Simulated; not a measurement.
# KF (Fm-3m): F_i (8-fold void), q = +1, part 2 of 2

Wanted: the geometry of F_i (8-fold void) at charge +1 in KF (Fm-3m), and the states that it brings. We take a cell of 54 host atoms with 1 F put in.

Plane-wave PAW DFT, PBEsol and HSE06; relaxation and single points of a defect supercell at fixed charge in a uniform background.

So far: Set-up; Geometry, PBEsol.

### 2. Geometry, PBEsol (continued)

Level of this step: plane-wave PAW DFT, PBEsol; relaxation of all atoms of a supercell at fixed charge in a uniform background; PAW set soft_1.

Relaxation path:

```
step  energy less that of the first step (eV)  largest force component (eV/Å)
   1                                   0.0000                          0.9690
   2                                  -0.5564                          0.2681
   3                                  -0.7485                          0.1833
   4                                  -0.7959                          0.2727
   5                                  -0.8732                          0.3141
   6                                  -0.9601                          0.2910
   7                                  -1.0511                          0.2825
   8                                  -1.1732                          0.3298
   9                                  -1.2114                          0.6714
  10                                  -1.2515                          0.3407
  11                                  -1.3134                          0.0724
  12                                  -1.3160                          0.0071
```

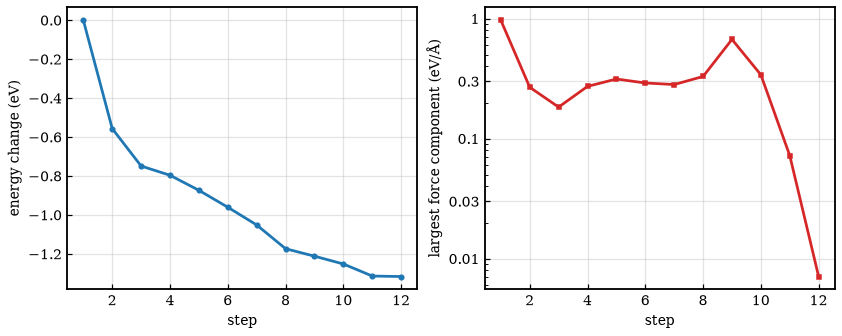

Energy and largest force along the relaxation.

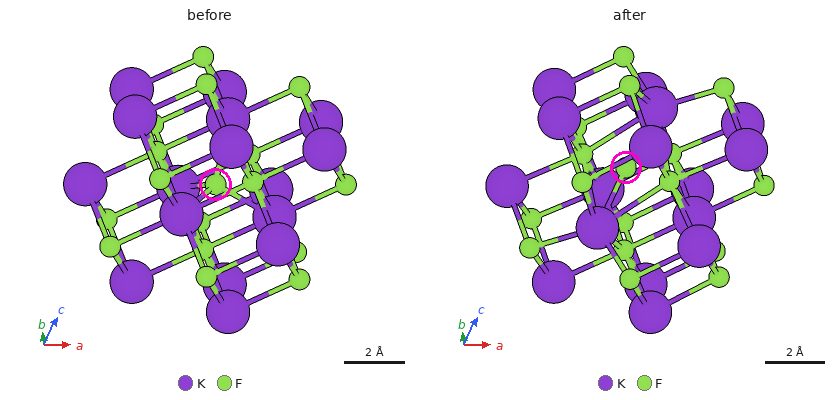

Before and after: the atoms that start within 5 Å of the centre. F55, which moves most, is ringed if it is among them.

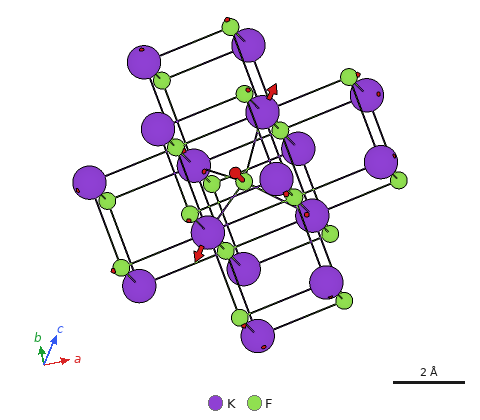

Displacements in the relaxation from the typed sites near the centre, scaled, the mean shift taken out; the longest in the cell stands for 1.30 Å.

The atoms that moved most (Å, from the sites as typed, ahead of the random displacement, the mean shift of all atoms taken out):

```
atom      dx      dy      dz  length
 F55   0.021  -0.021  -1.303   1.303
 K51   0.376   0.382   0.023   0.536
 K49  -0.382  -0.375   0.023   0.536
 F44   0.128  -0.129   0.024   0.183
 F48  -0.143   0.013   0.024   0.146
 F46  -0.014   0.143   0.024   0.146
 F34   0.138  -0.009   0.024   0.141
 F36   0.010  -0.138   0.024   0.140
```

The largest force component ends at 0.0071 eV/Å, within the tolerance of 0.02 eV/Å. The energy fell by 1.32 eV, counted from the randomly displaced start.

Neighbours of F55 at the end:

```
atom  distance (Å)
 F32         1.721
 F44         1.725
 K49         2.412
 K51         2.413
 K37         3.249
 K33         3.251
 F50         3.254
 F54         3.254
 F26         3.254
 F28         3.254
 K13         3.286
 K45         3.286
```

Among the atoms that came to bonding distance: F32–F55 1.72 Å (from 2.30); F44–F55 1.73 Å (from 2.30).

### 3. Relaxing the atoms, HSE06

A change of functional changes the forces, most of all where a carrier localises, so the structure is relaxed again under HSE06.

The sampling is now the zone centre alone.

Input file qp1.hrelax/input.yaml:

```yaml
crystal:
  checkpoint: "../qp1.relax_smeared.run"
  host: checkpoint
total_charge: 1
basis:
  ecutwfc: 420
  xc_grid: 2
hamiltonian:
  xc: hse06
  pseudopotentials: { kind: paw, paw: { folder: soft_1 } }
kpoints:
  mp_grid: { grid: [1, 1, 1] }
scf:
  occupations: { method: fermi_dirac, width: 0.01 }
  max_iter: 80
output:
  forces: true
  charged_corrections:
    epsilon: 2.02
    static_epsilon: 6.21
    defect_position: [0.75, 0.75, 0.083333]
relax:
  f_tol: 0.03
  max_steps: 40
  escape_saddle: false
checkpoint:
  read: "../qp1.relax_smeared.run"
  write: "../qp1.hrelax.run"
  compress: false
  write_wavefunctions: true
  write_every: 100000
```

Started as:

```console
$ dft run input.yaml --threads 8 --pin off --max-ram 18841MiB --backend cpu --events-out ev --progress --plain --runs-dir out
```

Numbers of over 12 decimals in the logs are rounded to 6 here.

What it wrote:

```text
[...]
Warning: checkpoint.read: hamiltonian.xc differs: saved pbesol, current hse06; the SCF iterates under this deck's functional from the saved state
crystal.checkpoint: the structure is that of <dir>, a `relax` run, at its step 12: its result, under pbesol at a charge of 1 e; 55 atoms read, 0 with a starting moment; this deck's functional is hse06; crystal.structure_sha256 for this input is
exact exchange: scf.exx.singularity resolves to wigner_seitz, which cuts the screened interaction at the faces of the exchange supercell's Wigner-Seitz cell, so that each pair interacts once, at the shortest of its separations (the periodic images that this [...]
[...]
Crystal: 55 atoms, lattice volume = 1009.949 Å³
Basis set: ecut = 420 eV, 19795 PW (Γ), exchange–correlation on 160×160×160 points (8 copies of the dense FFT grid, shifted against one another)
Bands: 274, of which v1, the nominal top of the filled ones, is band 219 counted from 1 (218 counted from 0)
Symmetry: 1 space group operations
[...]
k-points: 1
[...]
iter 1 solved again at ethr=7.38e-4 eV; its pass at ethr=1.00e-1 eV (dr2=3.23e0 eV) is discarded
[...]
SCF iter  10: F=-64223.882444 eV  HF=-64223.882443 eV  |F-HF|=3.56e-8  |Δ(HF+E_count)|=   2.26e-7  Δρ=2.22e-6  dr2=2.21e-8  ethr=1.21e-10  ⟨swp⟩=5.0  Hψ=652  notcnv=0  defer=1
SCF 1 converged in 10 iterations: F = -64223.882444 eV  dr2 = 2.21e-8
[...]
Exchange kernel: α = 0.2500, screened, ω = 0.2079 Å⁻¹, Wigner–Seitz truncation, v(0) = 920.7640 eV·Å³, q-mesh 1×1×1, nearest image of the exchange supercell L = 11.26 Å, pair-density grid 45×45×45, without the augmentation charges, whose exchange is taken in [...]
Frozen-core exchange: fock
[...]
SCF iter   1: F=—  HF=-64241.642038 eV  |F-HF|=—  |Δ(HF+E_count)|=         —  Δρ=8.37e-3  dr2=7.88e-1  ethr=9.67e-5  ⟨swp⟩=5.0  Hψ=1383  notcnv=0
eigensolver tolerance schedule calibrated: the retry pair's looser diagonalisation under-reported the residual by θ = 0.41 (0.14/decade); [...]
SCF iter   2: F=—  HF=-64241.462504 eV  |F-HF|=—  |Δ(HF+E_count)|=   1.80e-1  Δρ=6.85e-3  dr2=2.85e-1  ethr=8.89e-5  ⟨swp⟩=4.0  Hψ=805  notcnv=0
[...]
SCF iter   9: F=-64241.502546 eV  HF=-64241.502543 eV  |F-HF|=3.20e-6  |Δ(HF+E_count)|=   1.02e-5  Δρ=2.61e-5  dr2=8.01e-6  ethr=6.68e-9  ⟨swp⟩=4.0  Hψ=508  notcnv=0
SCF 2 stopped early in 9 iterations: F = -64241.502546 eV  dr2 = 8.01e-6
  Residual-converged pass: ⟨swp⟩=3.0  Hψ=703  notcnv=0  max |occ|·‖R‖ = 4.8e-6 eV (tolerance 6.7e-6 eV)  dr2=7.95e-6  dr2_onsite=2.84e-7  max |Δocc| = 0.0e0
hybrid outer 1: dexx = +1.178e-1 eV, tail = 1.76e-4 eV
SCF iter   1: F=—  HF=-64241.503679 eV  |F-HF|=—  |Δ(HF+E_count)|=         —  Δρ=6.88e-5  dr2=3.63e-5  ethr=2.00e-7  ⟨swp⟩=9.0  Hψ=745  notcnv=0
[...]
SCF iter   6: F=-64241.503677 eV  HF=-64241.503677 eV  |F-HF|=2.30e-8  |Δ(HF+E_count)|=   1.27e-7  Δρ=1.69e-6  dr2=5.70e-8  ethr=3.86e-12 (applied; sched 1.44e-12)  ⟨swp⟩=4.0  Hψ=628  notcnv=0
SCF 3 converged in 6 iterations: F = -64241.503677 eV  dr2 = 5.70e-8
[...]
hybrid outer 2: dexx = +2.689e-6 eV, tail = 1.67e-7 eV, Δε = 1.46e-3 eV (about 5.18e-5 eV left of the loop's levels), ΔF = 1.32e-2 eV/Å (tail 2.07e-3)
relax step   1: F+E_penalty+E_count = -64241.50367732 eV  Δ(F+E_penalty+E_count) = +0.000e0 eV  max|allowed force component| = 4.322e-1 eV/Å  Δτ_max = 0.0000 Å  (25 SCF iters, accepted)
[...]
relax step   2: F+E_penalty+E_count = -64241.52638897 eV  Δ(F+E_penalty+E_count) = -2.271e-2 eV  max|allowed force component| = 1.627e-1 eV/Å  Δτ_max = 0.0322 Å  (15 SCF iters, dr2 threshold 1.17e-5 eV, accepted)
relax step   3: F+E_penalty+E_count = -64241.53071696 eV  Δ(F+E_penalty+E_count) = -4.328e-3 eV  max|allowed force component| = 2.983e-2 eV/Å  Δτ_max = 0.0188 Å  (18 SCF iters, dr2 threshold 1.65e-6 eV, accepted)
[...]
relax step   4: F+E_penalty+E_count = -64241.53071696 eV  Δ(F+E_penalty+E_count) = -3.347e-10 eV  max|allowed force component| = 2.986e-2 eV/Å  Δτ_max = 0.0000 Å  (4 SCF iters, accepted)
hybrid SCF converged: 2 outer / 4 inner (+0 warm-up), last move |dexx| = 1.18e-10 eV, tail = 1.56e-9 eV
Stability not checked: this state was not tested for a lower state beside it, because the functional holds exact exchange (a hybrid, or Hartree-Fock), whose exchange loop this test does not read (fock_operator; see scf.lower_state_search)
Free energy (F): -64241.530717 eV
[...]
Internal energy: -64241.530717 eV  (E = F + TS)
E sigma→0 (E₀):  -64241.530717 eV
Fermi energy:    1.554637 eV
[...]
--- Forces (eV/Å), atoms counted from 1 ---
  atom   1  K      0.00235380     0.00235755     0.00152173
  atom   2  F     -0.00104515     0.00107873    -0.00053938
  [... 10 atoms left out ...]
  atom  13  K     -0.00787817     0.00770816    -0.00194290
  [... 10 atoms left out ...]
  atom  24  F     -0.00324337    -0.00086716    -0.00293694
  [... 7 atoms left out ...]
  atom  32  F      0.02526836    -0.02551371    -0.00015477
  [... 4 atoms left out ...]
  atom  37  K      0.00694190    -0.00701701    -0.00046966
  [... 6 atoms left out ...]
  atom  44  F     -0.02957897     0.02986142    -0.00022133
  [... 4 atoms left out ...]
  atom  49  K      0.00920329     0.00617692     0.00072142
  atom  50  F     -0.00438010    -0.00430797     0.00299400
  atom  51  K     -0.00576579    -0.00915175     0.00068453
  [... 2 atoms left out ...]
  atom  54  F      0.00424142     0.00429720     0.00302355
  atom  55  F     -0.00171923     0.00159749    -0.00029385
  max |Σ_I F_I| component: 4.48e-5 eV/Å
--- Charged-cell corrections in eV (Makov–Payne, q = +1.000 e, ε = 6.210) ---
[...]
E_corr1          = +0.333762  (monopole, q²α_M/2εL)
[...]
--- Band table (eV) ---
[...]
guard bands above this table: 25 of the run's 274 bands. The solve was not asked for them (output.publish_guard_bands: true or output.eigenvalues: true publishes all)
--- Relaxed structure (4 steps of the walk, 4 accepted, 0 SCFs on fresh bases) ---
  F+E_penalty+E_count = -64241.53071696 eV   max|allowed force component| = 2.986e-2 eV/Å
  atoms:
    - { symbol: K, position: [0.000867, 0.000734, 0.003648] }
    - { symbol: F, position: [0.168256, 0.168494, 0.165543] }
    [... 10 atoms left out ...]
    - { symbol: K, position: [2.024944072365198e-5, 0.678391, -0.005282] }
    [... 10 atoms left out ...]
    - { symbol: F, position: [0.503368, 0.162968, 0.837274] }
    [... 7 atoms left out ...]
    - { symbol: F, position: [0.517423, 0.819290, 0.165586] }
    [... 4 atoms left out ...]
    - { symbol: K, position: [0.678453, -5.1297685798090686e-5, -0.005281] }
    [... 6 atoms left out ...]
    - { symbol: F, position: [0.816038, 0.520678, 0.165532] }
    [... 4 atoms left out ...]
    - { symbol: K, position: [0.668784, 0.667899, -0.049916] }
    - { symbol: F, position: [0.831518, 0.831377, 0.175192] }
    - { symbol: K, position: [0.668783, 0.667896, 0.381066] }
    [... 2 atoms left out ...]
    - { symbol: F, position: [0.831518, 0.831375, 0.829755] }
    - { symbol: F, position: [0.666486, 0.670243, 0.165552] }
```

Wall time 2.8 min (8 threads of Arm Neoverse V2, shared host); peak memory 2.1 GiB; 21 min of CPU time.

Relaxation path:

```
step  energy less that of the first step (eV)  largest force component (eV/Å)
   1                                   0.0000                          0.4322
   2                                  -0.0227                          0.1627
   3                                  -0.0270                          0.0298
   4                                  -0.0270                          0.0299
```

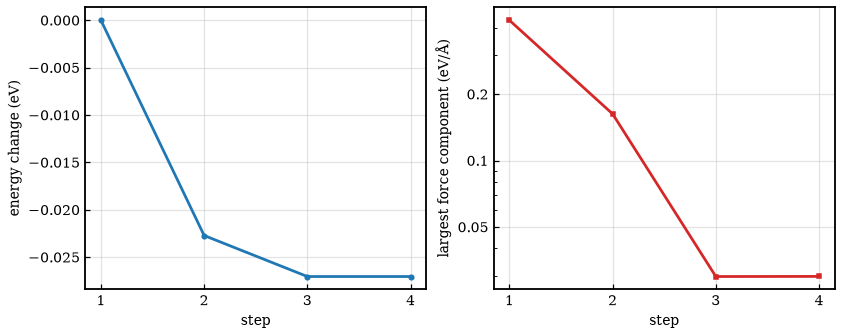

Energy and largest force along the relaxation.

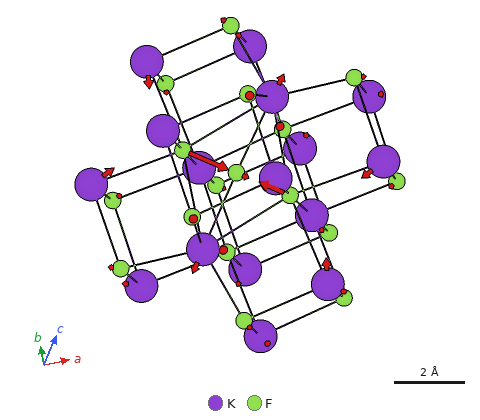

Displacements in the relaxation near the centre, exaggerated; the longest in the cell stands for 0.05 Å.

The atoms that moved most (Å):

```
atom      dx      dy     dz  length
 F32  -0.036   0.036  0.001   0.051
 F44   0.023  -0.023  0.000   0.032
 K19   0.004   0.017  0.000   0.017
 K21  -0.016  -0.004  0.000   0.017
  K9  -0.004  -0.016  0.000   0.016
  K7   0.015   0.004  0.000   0.016
 K49  -0.011  -0.010  0.001   0.015
 K51   0.010   0.011  0.001   0.014
```

The largest force component ends at 0.0299 eV/Å, within the tolerance of 0.03 eV/Å. The energy fell by 0.03 eV.

Neighbours of F55 at the end:

```
atom  distance (Å)
 F32         1.679
 F44         1.684
 K51         2.427
 K49         2.427
 F26         3.245
 F54         3.245
 F28         3.245
 F50         3.245
 K37         3.256
 K33         3.257
 K13         3.280
 K45         3.281
```

### 4. Single point on the relaxed structure

The energy is taken again at one point at (¼, ¼, ¼), on the same structure. This run also reports how far each state near the gap is spread.

The sampling is now one point at (¼, ¼, ¼).

Input file qp1.hybq/input.yaml:

```yaml
crystal:
  checkpoint: "../qp1.hrelax.run"
  host: checkpoint
total_charge: 1
basis:
  ecutwfc: 420
  xc_grid: 2
hamiltonian:
  xc: hse06
  pseudopotentials: { kind: paw, paw: { folder: soft_1 } }
kpoints:
  mp_grid: { grid: [1, 1, 1], shift: [0.25, 0.25, 0.25] }
scf:
  occupations: { method: fermi_dirac, width: 0.01 }
  max_iter: 80
output:
  forces: true
  charged_corrections:
    epsilon: 2.02
    static_epsilon: 6.21
    defect_position: [0.75, 0.75, 0.083333]
  eigenvalues: true
  eigenstates: { localisation: true }
  populations: true
checkpoint:
  read: "../qp1.hrelax.run"
  write: "../qp1.hybq.run"
  compress: false
  write_wavefunctions: false
  write_every: 100000
```

What it wrote:

```text
[...]
Warning: kpoints.mp_grid.shift: disabling space-group detection — at a shift other than 0 and half a step a hybrid functional's run that is held to the crystal's symmetry can end above its lowest state, and by default nothing tells of it, so the full k-mesh [...]
[...]
Crystal: 55 atoms, lattice volume = 1009.949 Å³
Basis set: ecut = 420 eV, 19795 PW (Γ), exchange–correlation on 160×160×160 points (8 copies of the dense FFT grid, shifted against one another)
Bands: 274, of which v1, the nominal top of the filled ones, is band 219 counted from 1 (218 counted from 0)
Symmetry: 1 space group operations
k-points: 1
[...]
Stability of the state it starts from, as read at its close in the unpolarized treatment: not read, because the functional holds exact exchange (a hybrid, or Hartree-Fock), whose exchange loop this test does not read (fock_operator)
[...]
[... 2 atoms left out ...]
  atom  54  F      0.00419195     0.00424629     0.00318606
  atom  55  F     -0.00177892     0.00165610    -0.00029456
  max |Σ_I F_I| component: 4.74e-5 eV/Å
--- Charged-cell corrections in eV (Makov–Payne, q = +1.000 e, ε = 2.020 of the electrons, 6.210 with the ions) ---
[...]
E_corr1          = +1.026070  (monopole, q²α_M/2εL)
  F Makov-Payne    = n/a  (the rows are of the electrons' constant alone; dft place-levels tells what screens the charge)
[...]
--- Band table (eV) ---
[...]
--- Löwdin populations: 55 sites ---
  site symbol       q [e]
     0      K      8.1244
     1      F      7.8023
  [... 10 atoms left out ...]
    12      K      8.1252
  [... 10 atoms left out ...]
    23      F      7.8030
  [... 7 atoms left out ...]
    31      F      7.3707
  [... 4 atoms left out ...]
    36      K      8.1252
  [... 6 atoms left out ...]
    43      F      7.3762
  [... 4 atoms left out ...]
    48      K      8.1210
    49      F      7.8030
    50      K      8.1211
  [... 2 atoms left out ...]
    53      F      7.8030
    54      F      7.0333
  spilling = 0.004082 (of n_electrons = 438.000000)
[key lines of the parts left out:]
Free energy (F): -64241.538527 eV
Fermi energy:    1.540002 eV
```

Run time: 2.8 min. Hardware: 8 threads; peak memory 2.6 GiB; 22 min of CPU time.

The column dr2 measures how far the density is from self-consistency, as an energy; F and HF (Harris–Foulkes) agree once it is small.

Under HSE06 at one point at (¼, ¼, ¼) the largest force component on this structure is 0.03 eV/Å.

From eigenstates.tsv, first k-point; energies on the run's zero. The participation number counts the atoms that a state is spread over, of 55; bands count from 0.

```
spin  band  energy (eV)  occupation  participation  largest share on  share
both   213        0.107        2.00           19.5               F52   0.09
both   214        0.119        2.00            9.6               F30   0.20
both   215        0.125        2.00           19.1               F52   0.09
both   216        0.140        2.00           19.2               F18   0.07
both   217        0.146        2.00           15.2               F52   0.13
both   218        0.158        2.00           19.3               F52   0.07
both   219        2.918        0.00            2.9               F55   0.44
both   220        8.629        0.00           53.8               F44   0.03
both   221        9.960        0.00           52.4               F44   0.03
both   222       10.421        0.00           27.8               F44   0.09
both   223       10.584        0.00           48.7               F28   0.03
```

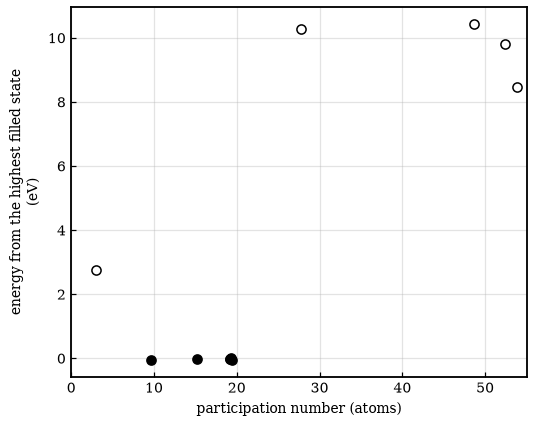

States next to the filling edge at the first k-point: energy against spread. Filled marks are occupied, open marks empty.

Under HSE06 at one point at (¼, ¼, ¼), the highest filled state is spread over 19 of 55 atoms, and the lowest empty one, 2.76 eV above it, is spread over 3 of 55 atoms.

Löwdin populations of the atoms near the centre, and their excess over far atoms of the same element, which can also hold differences between inequivalent host sites (the log counts sites from 0):

```
atom  distance from the centre (Å)  electrons  excess
 F55                          1.30      7.033  -0.770
 F44                          2.11      7.376  -0.427
 F32                          2.14      7.371  -0.432
 K37                          2.30      8.125   0.000
 K13                          2.30      8.125   0.000
 F54                          2.33      7.803   0.000
 F50                          2.34      7.803   0.000
 K49                          2.75      8.121  -0.004
```

From the caveats of place-levels on the HSE06 run of this state at one point at (¼, ¼, ¼), each cut to its opening words:

- charge +1: how wide its charge is, is not read beside other atoms or cores, and a band state would take no correction
- charge +1: its displacements don't fall off away from the defect: farther atoms stand 0.056 Å off the host's places

### 5. Summary of results

* charge: +1
* total moment: none, the run has no spin polarisation
* energy gained in the first finished relaxation of this state as set up: 1.32 eV, from the start as set up
* largest displacement from the places given at the start (HSE06): 1.33 Å, counted against the far atoms
* neighbours of F55 (HSE06): F 1.68, F 1.68, K 2.43, K 2.43, F 3.24, F 3.24, F 3.25, F 3.25, K 3.26, K 3.26, K 3.28, K 3.28 Å
* correction by place-levels, image charge and alignment (HSE06): 0.44 eV
* highest filled state at the first k-point: spread over 19 of 55 atoms
* lowest empty state at the first k-point: 2.76 eV above it, spread over 3 of 55 atoms

**Reading.** At charge +1 the cell relaxes by 1.32 eV from its start (a figure that depends in part on that start) in its first finished relaxation; after the last one (HSE06) atoms stand up to 1.33 Å from the places given at the start; at the first k-point the highest filled state is spread over 19 of 55 atoms and the lowest empty one lies 2.76 eV above it. place-levels (HSE06) holds charge +1 at 0 μB, and puts (+1/0) at 0.44 eV above the valence top, with a gap of 8.30 eV. The energy fell by 1.316 eV from the randomly displaced start; against the sites as typed, F55 ends farthest off, by 1.30 Å, once the mean shift is taken out. F55 ends 1.30 Å from where it was put, so the defect's name tells the start alone. Under HSE06, from the first step to the last the energy fell by 0.027 eV, and the largest move was 0.05 Å (F32). Fixed occupations did not converge here, and a width of 0.01 eV did. Keep in mind: one k-point off the zone centre stands for the whole zone.

[Logs are printed without paths, hosts, clocks, repeated set-up lines and the standing remarks that a program may print on its own settings, such as how far it seeks lower states.]

[Hosts, paths, dates, database ids (printed as entryN), source tags and the programs' standing remarks are cut or masked in the printed files.]

[A defect's name tells the site on which it was built; relaxed atoms can leave that site.]

[For some hosts the program warned that the k-mesh of the response run may be too coarse for force constants and the static dielectric constant; such warnings are not shown here.]
